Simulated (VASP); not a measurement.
# Electronic density of states of EuS by spin

EuS in the cubic space group Fm3̄m; a = 5.898 Å. A PBEsol+U calculation with U = 7 eV on Eu f in VASP (10 × 10 × 10 k-points). The cell was relaxed with PBEsol+U. Zero is the top of the valence band. The minority spin is drawn downwards.

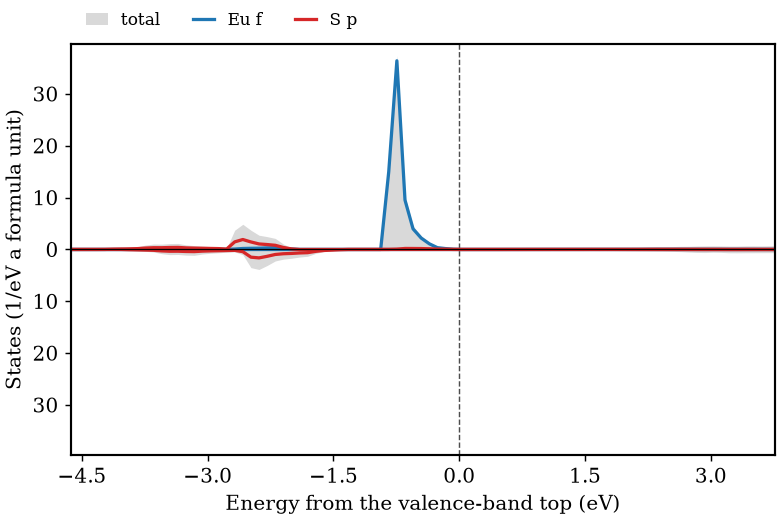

The majority spin holds 7.00 more electrons a formula unit than the minority spin, so the spin moment is 7.00 μB. There is a gap of 0.37 eV between the highest filled and the lowest empty state of either spin. Just above the gap the states are so sparse that the curve seems empty up to about 1.2 eV. How well PBEsol+U does for the gap depends on U; it often stays below the measured one. Of the few simple magnetic orders tried, parallel moments have the lowest energy. The curves by orbital count only what lies inside spheres round the atoms.

Run time: 28 s on 4 MPI ranks of Intel Xeon 6975P-C (Granite Rapids), shared host (VASP, SCF and DOS, PBEsol+U, spin-polarised, EuS, 2 atoms, k-mesh 10×10×10, cutoff 450 eV).
